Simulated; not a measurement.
## Single-point calculation of WSe₂

System: WSe₂ (slab, 3 atoms in the cell).
Method: DFT, PBE, dispersion d3bj, plane waves, PAW, no spin polarisation.

The structure derives from an entry of the Crystallography Open Database.

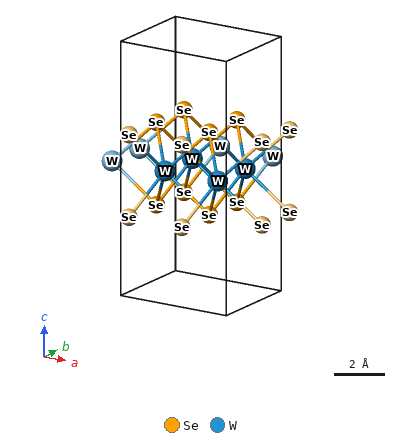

**Figure 1.** The input geometry (ball-and-stick view of the 2 × 2 repeat of the cell, with the vacuum cut short, seen slightly off an axis; neighbours outside the cell are drawn fainter). An atom can appear more than once, as a periodic image.

### The input
```yaml
crystal:
  lattice:
    - [3.2855206578, 0.0, 0.0]
    - [-1.6427603289, 2.8453443543, 0.0]
    - [0.0, 0.0, 32.7374892668]
  atoms:
    - { symbol: Se, position: [0.3333333333, 0.6666666667, 0.4485393941] }
    - { symbol: W, position: [0.6666666667, 0.3333333333, 0.5] }
    - { symbol: Se, position: [0.3333333333, 0.6666666667, 0.5514606059] }
  periodic: [true, true, false]
kpoints:
  mp_grid: { grid: [12, 12, 1] }
hamiltonian:
  xc: pbe
  dispersion: d3bj
scf:
  occupations: { method: tetrahedron }
  mixing: { algorithm: msr1, beta: 0.9, ndim: 4 }
output:
  forces: true
  eigenvalues: true
  stress: true
accuracy: medium
```

Hardware: 2 threads of Arm Neoverse N1, 24 GiB of memory available, shared host.

Run as:
```bash
dft run input.yaml --threads 2 --pin off --max-ram 5120MiB --backend cpu --events-out ev --progress --plain --runs-dir out
```

### Output
```
Warning: output.forces, output.stress, relax.cell or npt_langevin: where a Kohn–Sham band that disperses or a degenerate level is filled in part under the method tetrahedron, the forces or the stress that this run publishes need not agree with its energy (scf.occupations.method in the input reference, under Limitations); prefer a smearing scheme for the forces or the stress
Engine: dft, aarch64-unknown-linux-gnu
Pseudopotentials: kind: paw
Pseudopotential: Se, paw, valence charge 16, recommended cutoff 420 eV (normal), Se.paw
Pseudopotential: W, paw, valence charge 14, recommended cutoff 420 eV (normal), W.paw
Functional definition: PBE
  parameter kappa = 0.804
  parameter beta = 0.06672455060314922
  exchange = pbe_x(kappa = kappa, mu = beta*pi^2/3)
  correlation = pbe_c(beta = beta)
Crystal: 3 atoms, lattice volume = 306.044 Å³
Basis set: ecut = 420 eV, 6073 PW (Γ), exchange–correlation on 48×48×450 points (8 copies of the dense FFT grid, shifted against one another)
Bands: 28, of which v1, the nominal top of the filled ones, is band 23 counted from 1 (22 counted from 0)
Symmetry: 12 space group operations
Space group: P-6m2 (ITA 187), of the structure as read, at distance tolerance 6.7e-5 Å
k-points: 19 of 144 (time reversal used)
Non-local potential: Se, projectors of the file, l = 0: 2, l = 1: 2, l = 2: 3, l = 3: 1
Non-local potential: W, projectors of the file, l = 0: 3, l = 1: 2, l = 2: 2, l = 3: 1
PAW form: soft (Blöchl's): semilocal exchange-correlation on the pseudo side does not see the compensation charge
PAW one-centre angular grid: Se, 590 points (default); XC on 64 Gauss nodes
PAW one-centre angular grid: W, 590 points (default); XC on 64 Gauss nodes
Initial density: superposition of atomic densities (neutral atoms: chi_scale 0, normalization atom), corrected by the library's trained network
Initial wavefunctions: pseudopotential atomic-orbital guess
Functional: x = pbe(κ = 0.804, μ = 0.2195149727645171), c = pbe(β = 0.06672455060314922)
SCF iter   1: F=—  HF=-21325.656817 eV  |F-HF|=—  |Δ(HF+E_count)|=         —  Δρ=2.10e-3  dr2=5.06e-3  ethr=1.77e-3  ⟨swp⟩=15.1  Hψ=3672  notcnv=0
preconditioner: auto → Resta (q_TF=auto, 1.989 Å⁻¹)  ε∞=2.0  [insulator: Δε(μ)=1.666 eV  Ē_g=8.803 eV  n_scr=20 (ndim 4)  ℏωp=9.0 eV  f_vac=0.780  ε∞_Penn≈2.0  vacuum switching on, ρ_ref=5.6e-3 e/Å³]
SCF iter   2: F=—  HF=-21325.661336 eV  |F-HF|=—  |Δ(HF+E_count)|=   4.52e-3  Δρ=9.00e-4  dr2=8.00e-3  ethr=1.10e-5  ⟨swp⟩=4.8  Hψ=1742  notcnv=0  defer=19
SCF iter   3: F=—  HF=-21325.662232 eV  |F-HF|=—  |Δ(HF+E_count)|=   8.96e-4  Δρ=1.06e-3  dr2=1.27e-2  ethr=1.10e-5  ⟨swp⟩=4.2  Hψ=1084  notcnv=0  defer=19
SCF iter   4: F=—  HF=-21325.660517 eV  |F-HF|=—  |Δ(HF+E_count)|=   1.71e-3  Δρ=7.91e-5  dr2=2.41e-5  ethr=1.10e-5  ⟨swp⟩=3.2  Hψ=857  notcnv=0  defer=19
SCF iter   5: F=—  HF=-21325.660397 eV  |F-HF|=—  |Δ(HF+E_count)|=   1.20e-4  Δρ=1.67e-5  dr2=8.57e-7  ethr=5.25e-8  ⟨swp⟩=4.5  Hψ=1498  notcnv=0  defer=19
iter 6 met the thresholds in force, and the SCF goes on: an eigenvalue changes by 1.15 meV, over its tolerance of 1.00 meV (output.eigenvalues, Limitations)
SCF iter   6: F=-21325.660397 eV  HF=-21325.660397 eV  |F-HF|=4.10e-7  |Δ(HF+E_count)|=   4.23e-7  Δρ=5.79e-6  dr2=7.72e-8  ethr=2.17e-10  ⟨swp⟩=14.5  Hψ=3238  notcnv=0
SCF iter   7: F=-21325.660397 eV  HF=-21325.660397 eV  |F-HF|=8.28e-8  |Δ(HF+E_count)|=   3.47e-7  Δρ=1.30e-6  dr2=4.56e-9  ethr=1.68e-10  ⟨swp⟩=4.0  Hψ=2519  notcnv=0
SCF 1 converged in 7 iterations: F = -21325.660397 eV  dr2 = 4.56e-9
  greatest PAW one-centre occupation: 1.000 electrons in one spin orbital (limit 2), on the Se atom at site 0 (counted from 0), in its partial waves of l = 2
SCF converged after 7 iterations
Stability not checked: this state was not tested for a lower state beside it, because cold or Methfessel-Paxton smearing, or corrected tetrahedra, fill the levels in a way that the test cannot read (fill_not_monotonic; see scf.lower_state_search)
an eigenvalue changed by more than its tolerance at an iteration that met the thresholds in force, so the SCF went on 1 time: the last check found none over its tolerance
Free energy (F): -21325.660397 eV
Harris-Foulkes:  -21325.660397 eV  (|F-HF|=8.28e-8)
Internal energy: -21325.660397 eV  (E = F + TS)
E sigma→0 (E₀):  -21325.660397 eV
Fermi energy:    -5.057609 eV
--- Per-component energies (eV) ---
  E_band       = -1655.447855
  E_kinetic    = 688.965621
  E_local      = -137862.301714  (includes V_loc(G=0)·N_el)
  E_nonlocal   = -1189.940388
  E_hartree    = 68416.042656
  E_xc         = -476.182275
  E_vxc        = -436.280777  (∫ρ·V_xc dr)
  E_paw        = -12385.553605  (= ΣΔE_a)
  E_vpaw       = 312.038466  (= ΣTr[D̂ρ^β])
  E_aug_tail   = -0.001253  (compensation charges beyond the density's cutoff)
  E_ewald      = 61484.322013
  E_disp       = -1.011452  (pairwise vdW)
  E_smearing   = -0.000000  (= −TS)
  E_closure    = -0.000000  (closes the sum)
  Σ components = -21325.660397   (vs F -21325.660397, Δ=0.00e0)
--- Forces (eV/Å), atoms counted from 1 ---
  atom   1  Se     0.00000000     0.00000000    -0.00001418
  atom   2  W     -0.00000000    -0.00000000     0.00000000
  atom   3  Se     0.00000000     0.00000000     0.00001418
  max |Σ_I F_I| component: 5.78e-18 eV/Å
--- 2D stress c σ (N/m, compression-positive) ---
       -0.003724      -0.000000      -0.000000
        0.000000      -0.003724       0.000000
        0.000000       0.000000       0.000000
  P = ½ c Tr σ = -0.0037 N/m
--- Band table (eV; the first three rows and the last of 19) ---
  k-point 0: bands = ["-79.0189", "-52.5928", "-52.5928", "-52.5923", "-52.5923", "-52.5607", "-52.5607", "-52.5596", "-52.5596", "-52.5477", "-52.5457", "-43.3064", "-43.1681", "-43.1681", "-19.8669", "-18.6303", "-11.2992", "-7.3550", "-7.3550", "-7.3197", "-6.2246", "-6.2246", "-5.4838", "-2.0658", "-2.0658", "-1.9142", "-1.9142", "-0.7963"]
  k-point 1: bands = ["-79.0182", "-52.5928", "-52.5925", "-52.5924", "-52.5920", "-52.5607", "-52.5607", "-52.5597", "-52.5596", "-52.5476", "-52.5456", "-43.3032", "-43.1841", "-43.1718", "-19.7619", "-18.5765", "-11.1634", "-7.6726", "-7.5370", "-7.2525", "-6.4037", "-6.2121", "-5.5076", "-2.3767", "-2.3095", "-2.0504", "-1.8854", "-0.4752"]
  k-point 2: bands = ["-79.0163", "-52.5927", "-52.5925", "-52.5917", "-52.5912", "-52.5609", "-52.5609", "-52.5602", "-52.5597", "-52.5472", "-52.5451", "-43.2942", "-43.2277", "-43.1819", "-19.4606", "-18.4227", "-10.7862", "-8.4387", "-8.0410", "-6.9697", "-6.8221", "-6.3942", "-5.6647", "-2.9788", "-2.5049", "-2.3560", "-1.4842", "-0.0211"]
  k-point 18: bands = ["-79.0071", "-52.5910", "-52.5898", "-52.5897", "-52.5896", "-52.5626", "-52.5618", "-52.5608", "-52.5606", "-52.5455", "-52.5432", "-43.3447", "-43.3188", "-43.2512", "-17.5507", "-17.4620", "-10.4587", "-10.3362", "-9.4410", "-8.8012", "-8.3893", "-7.4612", "-5.0576", "-3.3849", "-2.2815", "-1.5321", "-0.0576", "0.7019"]
```

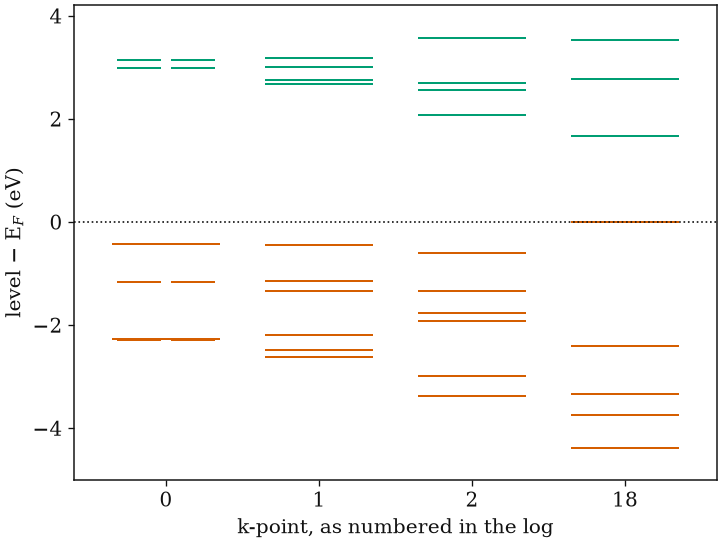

**Figure 2.** Kohn–Sham levels near the Fermi level (dotted) at the few k-points that the log prints; levels within 0.02 eV of each other stand side by side. Among these points the highest filled and lowest empty levels are 1.67 eV apart; the gap on the full mesh, 1.65 eV, has an edge at a point that isn't printed.

### Key numbers

- outcome: converged
- electrons treated: 46
- free energy: −21325.6604 eV
- Fermi energy: −5.058 eV
- gap on the k-point mesh: 1.65 eV
- largest force (length of the vector): under 0.001 eV/Å
- wall time: 14 s (CPU time 27 s)
- peak memory: 0.52 GiB

### Remarks

Settings chosen away from the usual ones: accuracy set to medium; scf.occupations.width removed; scf.occupations.method set to tetrahedron (from gaussian); scf.mixing.algorithm set to msr1; scf.mixing.beta set to 0.9; scf.mixing.ndim set to 4; basis.ecutwfc removed. Spin–orbit coupling is left out, which matters for W.
